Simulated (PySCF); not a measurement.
# BN (triplet): changing the method

Starting from one script, swap the method and compare what comes out for BN (triplet).

The runs use PySCF 2.14.0; each script names its method and basis.

1 further run of the same task is left out (it didn't finish).

## Step 1: The system as given

BN (triplet): 2 atoms, charge 0, spin multiplicity 3.

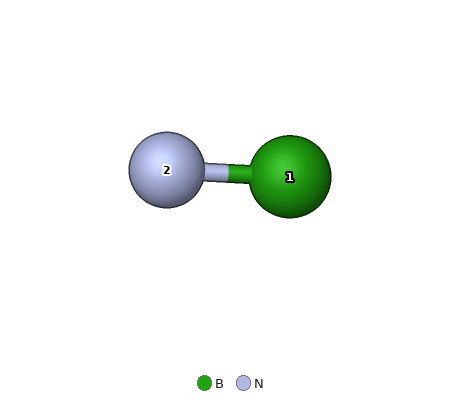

As it starts; boron green, nitrogen light blue; atoms are numbered from 1 in the order of the file.

## Step 2: The run that the others are compared with

input.py

```python
from pyscf import gto, dft

mol = gto.M(
    atom='B 0 0 0; N 0 0 1.323',
    basis='aug-cc-pvdz',
    charge=0,
    spin=2,
    verbose=4,
)
mf = dft.ROKS(mol, xc='camb3lyp')
mf.kernel()
mf.analyze()
print('orbital energies (hartree):', mf.mo_energy[..., max(0, mol.nelec[1]-3):mol.nelec[0]+3].round(4))
```

Run with:

```
$ OMP_NUM_THREADS=1 python input.py
```

Its log is not repeated here.

It gives: E(SCF) = -79.378565 Eh, 9 cycles, μ = 2.27 D.

The bond length is a typed value, not an optimised one. The triplet is typed in the script; nothing here shows that it is the ground state.

## Step 3: Bhandhlyp

Variant 1 changes functional: camb3lyp → bhandhlyp.

input.py: that of step 2 with these lines changed.

```diff
@@ -9,3 +9,3 @@
 )
-mf = dft.ROKS(mol, xc='camb3lyp')
+mf = dft.ROKS(mol, xc='bhandhlyp')
 mf.kernel()
```

Run with:

```
$ OMP_NUM_THREADS=1 python input.py
```

Log:

```text
PySCF version 2.14.0

[INPUT] verbose = 4
[INPUT] num. atoms = 2
[INPUT] num. electrons = 12
[INPUT] charge = 0
[INPUT] spin (= nelec alpha-beta = 2S) = 2
[INPUT] symmetry False subgroup None
[INPUT] Mole.unit = angstrom
[INPUT] Symbol           X                Y                Z      unit          X                Y                Z       unit  Magmom
[INPUT]  1 B      0.000000000000   0.000000000000   0.000000000000 AA    0.000000000000   0.000000000000   0.000000000000 Bohr   0.0
[INPUT]  2 N      0.000000000000   0.000000000000   1.323000000000 AA    0.000000000000   0.000000000000   2.500107662800 Bohr   0.0

nuclear repulsion = 13.9993971142857
number of shells = 16
number of NR pGTOs = 70
number of NR cGTOs = 46
basis = aug-cc-pvdz
ecp = {}

******** <class 'pyscf.dft.roks.ROKS'> ********
method = ROKS
initial guess = minao
damping factor = 0
level_shift factor = 0
DIIS = <class 'pyscf.scf.diis.CDIIS'>
diis_start_cycle = 1
diis_space = 8
diis_damp = 0
SCF conv_tol = 1e-09
SCF conv_tol_grad = None
SCF max_cycles = 50
direct_scf = True
direct_scf_tol = 1e-13
num. doubly occ = 5  num. singly occ = 2
XC library pyscf.dft.libxc version 7.0.0
    S. Lehtola, C. Steigemann, M. J.T. Oliveira, and M. A.L. Marques.,  SoftwareX 7, 1–5 (2018)
XC functionals = bhandhlyp
    A. D. Becke.,  J. Chem. Phys. 98, 1372 (1993)
    Defined through Gaussian implementation.
radial grids:
    Treutler-Ahlrichs [JCP 102, 346 (1995); DOI:10.1063/1.469408] (M4) radial grids

becke partition: Becke, JCP 88, 2547 (1988); DOI:10.1063/1.454033
pruning grids: <function nwchem_prune>
grids dens level: 3
symmetrized grids: False
atomic radii adjust function: <function treutler_atomic_radii_adjust>
small_rho_cutoff = 0
Set gradient conv threshold to 3.16228e-05
tot grids = 27952
init E= -79.3730449123959
  HOMO = -0.226394376112479  LUMO = 0.0123435571479693  gap/eV = 6.49639
cycle= 1 E= -79.3535657975516  delta_E= 0.0195  |g|= 0.204  |ddm|= 1.12
  HOMO = -0.269671178870832  LUMO = 0.00278689888915347  gap/eV = 7.41396
cycle= 2 E= -79.3300090918492  delta_E= 0.0236  |g|= 0.354  |ddm|= 0.392
  HOMO = -0.27243839799338  LUMO = 0.00980263587735539  gap/eV = 7.68017
cycle= 3 E= -79.3785813360936  delta_E= -0.0486  |g|= 0.0779  |ddm|= 0.284
  HOMO = -0.256326574851841  LUMO = 0.0174687147513759  gap/eV = 7.45035
cycle= 4 E= -79.3809879591472  delta_E= -0.00241  |g|= 0.0316  |ddm|= 0.0525
  HOMO = -0.256623503758171  LUMO = 0.0180216276582694  gap/eV = 7.47347
cycle= 5 E= -79.3820350739247  delta_E= -0.00105  |g|= 0.00634  |ddm|= 0.0618
  HOMO = -0.257857115702843  LUMO = 0.0178562962942682  gap/eV = 7.50254
cycle= 6 E= -79.3820889309734  delta_E= -5.39e-05  |g|= 0.00199  |ddm|= 0.0165
  HOMO = -0.257607008195144  LUMO = 0.0179204787291227  gap/eV = 7.49748
cycle= 7 E= -79.3820907819709  delta_E= -1.85e-06  |g|= 0.0002  |ddm|= 0.00254
  HOMO = -0.257688675638288  LUMO = 0.0179222256007573  gap/eV = 7.49975
cycle= 8 E= -79.3820908126607  delta_E= -3.07e-08  |g|= 5.87e-05  |ddm|= 0.000342
  HOMO = -0.257682873074518  LUMO = 0.0179205517689257  gap/eV = 7.49955
cycle= 9 E= -79.3820908146913  delta_E= -2.03e-09  |g|= 8.62e-06  |ddm|= 7.71e-05
  HOMO = -0.257681754164705  LUMO = 0.0179205815965417  gap/eV = 7.49952
cycle= 10 E= -79.382090814875  delta_E= -1.84e-10  |g|= 2.6e-06  |ddm|= 3.28e-05
  HOMO = -0.257681835938715  LUMO = 0.0179206163042902  gap/eV = 7.49952
Extra cycle  E= -79.3820908148858  delta_E= -1.08e-11  |g|= 1.45e-06  |ddm|= 1.29e-05
converged SCF energy = -79.3820908148858
**** SCF Summaries ****
Total Energy =                         -79.382090814885757
Nuclear Repulsion Energy =              13.999397114285713
One-electron Energy =                 -134.335548383639519
Two-electron Energy =                   40.954060454468049
Two-electron Coulomb Energy =           51.735168785833395
DFT Exchange-Correlation Energy =      -10.781108331365342
HOMO-LUMO gap [eV] =                     7.499524716043040
**** MO energy ****
                Roothaan           | alpha              | beta
MO #1   energy= -14.8538156583164  | -14.8621506743024  | -14.8454806423323  occ= 2
MO #2   energy= -7.18326071455188  | -7.19284685704397  | -7.17367457207112  occ= 2
MO #3   energy= -0.929995618262692 | -0.969628899324813 | -0.890362341468086 occ= 2
MO #4   energy= -0.450272316520107 | -0.476245205051762 | -0.424299324281407 occ= 2
MO #5   energy= -0.368651059124457 | -0.379999729844772 | -0.357302388404004 occ= 2
MO #6   energy= -0.272485185940021 | -0.425610009382424 | -0.119360650899157 occ= 1
MO #7   energy= -0.257681835938715 | -0.401998282900473 | -0.113365515626949 occ= 1
MO #8   energy= 0.0179206163042902 | 0.0116129626988604 | 0.0242282699150918 occ= 0
MO #9   energy= 0.0188628396723147 | 0.00273765176175905 | 0.034988066915827  occ= 0
MO #10  energy= 0.0326263412935757 | 0.029698382078673  | 0.0355543614174198 occ= 0
MO #11  energy= 0.0378929981976062 | 0.0371801107569053 | 0.0386059091853164 occ= 0
MO #12  energy= 0.0660154424725865 | 0.0571094148503463 | 0.074921470096095  occ= 0
MO #13  energy= 0.0674438106056604 | 0.0457886025032047 | 0.0890991174045287 occ= 0
MO #14  energy= 0.147493110636398  | 0.145583448963222  | 0.149402765425969  occ= 0
MO #15  energy= 0.162246420530536  | 0.157765864676452  | 0.166727043860316  occ= 0
MO #16  energy= 0.163921207137086  | 0.16358482202158   | 0.164257592251984  occ= 0
MO #17  energy= 0.183083775699914  | 0.178783545608633  | 0.187383997394427  occ= 0
MO #18  energy= 0.20453950635797   | 0.204070941399835  | 0.205008071316209  occ= 0
MO #19  energy= 0.205614918178169  | 0.204775957510422  | 0.206453878150632  occ= 0
MO #20  energy= 0.274647950130045  | 0.267865474763018  | 0.281430414180395  occ= 0
MO #21  energy= 0.304747575273225  | 0.29555710969817   | 0.313938085865092  occ= 0
MO #22  energy= 0.306121769188115  | 0.304937154744962  | 0.30730638363115   occ= 0
MO #23  energy= 0.386228238034762  | 0.381044350509931  | 0.391412116645402  occ= 0
MO #24  energy= 0.421302218427928  | 0.412698097980015  | 0.429906323466553  occ= 0
MO #25  energy= 0.425192606592055  | 0.421611323831121  | 0.428773889352969  occ= 0
MO #26  energy= 0.59008987183344   | 0.560754744610823  | 0.619424984392221  occ= 0
MO #27  energy= 0.643525270474171  | 0.633011964566748  | 0.654038572292587  occ= 0
MO #28  energy= 0.655195981477574  | 0.646471529588896  | 0.663920433366266  occ= 0
MO #29  energy= 0.656912870092928  | 0.650926709774298  | 0.662899029753158  occ= 0
MO #30  energy= 0.777209024763742  | 0.76006243059218   | 0.794355627896646  occ= 0
MO #31  energy= 0.78549778542219   | 0.778424716795649  | 0.792570854048724  occ= 0
MO #32  energy= 0.932341649515462  | 0.919953433120391  | 0.944729865910641  occ= 0
MO #33  energy= 0.932722843549659  | 0.919826852222279  | 0.945618833340472  occ= 0
MO #34  energy= 0.97262756040222   | 0.961524093290637  | 0.983731028259303  occ= 0
MO #35  energy= 1.08555561051043   | 1.05339548158876   | 1.11771577686046   occ= 0
MO #36  energy= 1.09209794119573   | 1.08089586050748   | 1.10330002188396   occ= 0
MO #37  energy= 1.21120484242302   | 1.19334575515096   | 1.22906393695167   occ= 0
MO #38  energy= 1.22157923639286   | 1.21481478575854   | 1.22834368702718   occ= 0
MO #39  energy= 1.37612310111188   | 1.35848721135436   | 1.39375899008994   occ= 0
MO #40  energy= 1.5157360394853    | 1.50671291276937   | 1.52475916587254   occ= 0
MO #41  energy= 2.03523210458091   | 2.02207653777742   | 2.0483876718248    occ= 0
MO #42  energy= 2.33239744844147   | 2.30886377571081   | 2.35593112117212   occ= 0
MO #43  energy= 2.33329892653388   | 2.30879661522673   | 2.35780123770843   occ= 0
MO #44  energy= 2.40009524605392   | 2.37271067205777   | 2.42747981968671   occ= 0
MO #45  energy= 2.41516603783221   | 2.40746769867238   | 2.42286437699204   occ= 0
MO #46  energy= 2.77747412774485   | 2.762886284606     | 2.79206197086043   occ= 0
 ** Mulliken pop on meta-lowdin orthogonal AOs  **
 ** Mulliken pop  **
pop of  0 B 1s            1.99979
pop of  0 B 2s            1.06546
pop of  0 B 3s            0.00730
pop of  0 B 4s            0.00031
pop of  0 B 2px           0.27956
pop of  0 B 2py           0.64855
pop of  0 B 2pz           0.71519
pop of  0 B 3px           0.00132
pop of  0 B 3py           0.00096
pop of  0 B 3pz           0.01935
pop of  0 B 4px           0.00001
pop of  0 B 4py           0.00000
pop of  0 B 4pz           0.00020
pop of  0 B 3dxy          0.00000
pop of  0 B 3dyz          0.00684
pop of  0 B 3dz^2         0.00270
pop of  0 B 3dxz          0.00278
pop of  0 B 3dx2-y2       0.00004
pop of  0 B 4dxy          0.00000
pop of  0 B 4dyz          0.00012
pop of  0 B 4dz^2         0.00022
pop of  0 B 4dxz          0.00000
pop of  0 B 4dx2-y2       0.00000
pop of  1 N 1s            1.99996
pop of  1 N 2s            1.63036
pop of  1 N 3s            0.01642
pop of  1 N 4s            0.00139
pop of  1 N 2px           0.71701
pop of  1 N 2py           1.33599
pop of  1 N 2pz           1.52865
pop of  1 N 3px           0.00022
pop of  1 N 3py           0.00135
pop of  1 N 3pz           0.00129
pop of  1 N 4px           0.00021
pop of  1 N 4py           0.00003
pop of  1 N 4pz           0.00012
pop of  1 N 3dxy          0.00000
pop of  1 N 3dyz          0.00289
pop of  1 N 3dz^2         0.01073
pop of  1 N 3dxz          0.00203
pop of  1 N 3dx2-y2       0.00001
pop of  1 N 4dxy          0.00000
pop of  1 N 4dyz          0.00012
pop of  1 N 4dz^2         0.00050
pop of  1 N 4dxz          0.00001
pop of  1 N 4dx2-y2       0.00000
 ** Mulliken atomic charges  **
charge of    0B =      0.24931
charge of    1N =     -0.24931
Dipole moment(X, Y, Z, Debye):  0.00000, -0.00000, -2.45191
orbital energies (hartree): [-0.93   -0.4503 -0.3687 -0.2725 -0.2577  0.0179  0.0189  0.0326]
```

Run time: 1.8 s. Hardware: 1 thread of Arm Neoverse V2, shared host.

Outcome: E(SCF) = -79.382091 Eh, 10 cycles, μ = 2.45 D.

## Step 4: SCF alone

Variant 2 changes step after the SCF: analyze → none.

input.py: that of step 2 with these lines changed.

```diff
@@ -11,3 +11,3 @@
 mf.kernel()
-mf.analyze()
+mf.dip_moment()
 print('orbital energies (hartree):', mf.mo_energy[..., max(0, mol.nelec[1]-3):mol.nelec[0]+3].round(4))
```

Run with:

```
$ OMP_NUM_THREADS=1 python input.py
```

Log:

```text
PySCF version 2.14.0

[INPUT] verbose = 4
[INPUT] num. atoms = 2
[INPUT] num. electrons = 12
[INPUT] charge = 0
[INPUT] spin (= nelec alpha-beta = 2S) = 2
[INPUT] symmetry False subgroup None
[INPUT] Mole.unit = angstrom
[INPUT] Symbol           X                Y                Z      unit          X                Y                Z       unit  Magmom
[INPUT]  1 B      0.000000000000   0.000000000000   0.000000000000 AA    0.000000000000   0.000000000000   0.000000000000 Bohr   0.0
[INPUT]  2 N      0.000000000000   0.000000000000   1.323000000000 AA    0.000000000000   0.000000000000   2.500107662800 Bohr   0.0

nuclear repulsion = 13.9993971142857
number of shells = 16
number of NR pGTOs = 70
number of NR cGTOs = 46
basis = aug-cc-pvdz
ecp = {}

******** <class 'pyscf.dft.roks.ROKS'> ********
method = ROKS
initial guess = minao
damping factor = 0
level_shift factor = 0
DIIS = <class 'pyscf.scf.diis.CDIIS'>
diis_start_cycle = 1
diis_space = 8
diis_damp = 0
SCF conv_tol = 1e-09
SCF conv_tol_grad = None
SCF max_cycles = 50
direct_scf = True
direct_scf_tol = 1e-13
num. doubly occ = 5  num. singly occ = 2
XC library pyscf.dft.libxc version 7.0.0
    S. Lehtola, C. Steigemann, M. J.T. Oliveira, and M. A.L. Marques.,  SoftwareX 7, 1–5 (2018)
XC functionals = camb3lyp
    T. Yanai, D. P. Tew, and N. C. Handy.,  Chem. Phys. Lett. 393, 51 (2004)
radial grids:
    Treutler-Ahlrichs [JCP 102, 346 (1995); DOI:10.1063/1.469408] (M4) radial grids

becke partition: Becke, JCP 88, 2547 (1988); DOI:10.1063/1.454033
pruning grids: <function nwchem_prune>
grids dens level: 3
symmetrized grids: False
atomic radii adjust function: <function treutler_atomic_radii_adjust>
small_rho_cutoff = 0
Set gradient conv threshold to 3.16228e-05
tot grids = 27952
init E= -79.3689360594713
  HOMO = -0.23153348233859  LUMO = 0.0125855529425157  gap/eV = 6.64282
cycle= 1 E= -79.3474868339693  delta_E= 0.0214  |g|= 0.228  |ddm|= 1.15
  HOMO = -0.271252880077858  LUMO = 0.00832427092287513  gap/eV = 7.60768
cycle= 2 E= -79.2908075211975  delta_E= 0.0567  |g|= 0.48  |ddm|= 0.455
  HOMO = -0.273851119409527  LUMO = 0.0139287159632626  gap/eV = 7.83089
cycle= 3 E= -79.3755410134682  delta_E= -0.0847  |g|= 0.0658  |ddm|= 0.341
  HOMO = -0.257612272667832  LUMO = 0.0206441963582698  gap/eV = 7.57174
cycle= 4 E= -79.3775329491728  delta_E= -0.00199  |g|= 0.0299  |ddm|= 0.0543
  HOMO = -0.257538159299041  LUMO = 0.020667601193791  gap/eV = 7.57036
cycle= 5 E= -79.3785019273893  delta_E= -0.000969  |g|= 0.00713  |ddm|= 0.0605
  HOMO = -0.25889006946178  LUMO = 0.0205368485903357  gap/eV = 7.60359
cycle= 6 E= -79.3785635467923  delta_E= -6.16e-05  |g|= 0.0012  |ddm|= 0.0184
  HOMO = -0.258653380018395  LUMO = 0.0206575584271681  gap/eV = 7.60044
cycle= 7 E= -79.3785645318624  delta_E= -9.85e-07  |g|= 0.000154  |ddm|= 0.00195
  HOMO = -0.25873343456325  LUMO = 0.0206577746301126  gap/eV = 7.60262
cycle= 8 E= -79.37856455566  delta_E= -2.38e-08  |g|= 2.07e-05  |ddm|= 0.000273
  HOMO = -0.258725867840989  LUMO = 0.0206606265058466  gap/eV = 7.60249
cycle= 9 E= -79.3785645564449  delta_E= -7.85e-10  |g|= 6.73e-06  |ddm|= 5.39e-05
  HOMO = -0.258726114007774  LUMO = 0.0206608607642674  gap/eV = 7.60251
Extra cycle  E= -79.3785645565015  delta_E= -5.65e-11  |g|= 6.3e-06  |ddm|= 1.54e-05
converged SCF energy = -79.3785645565015
Dipole moment(X, Y, Z, Debye):  0.00000,  0.00000, -2.26827
orbital energies (hartree): [-0.9007 -0.4492 -0.38   -0.2855 -0.2587  0.0207  0.0218  0.0366]
```

Wall time 2 s (1 thread of Arm Neoverse V2, shared host).

Outcome: E(SCF) = -79.378565 Eh (no change), 9 cycles, μ = 2.27 D.

[end of part 1 of 3]
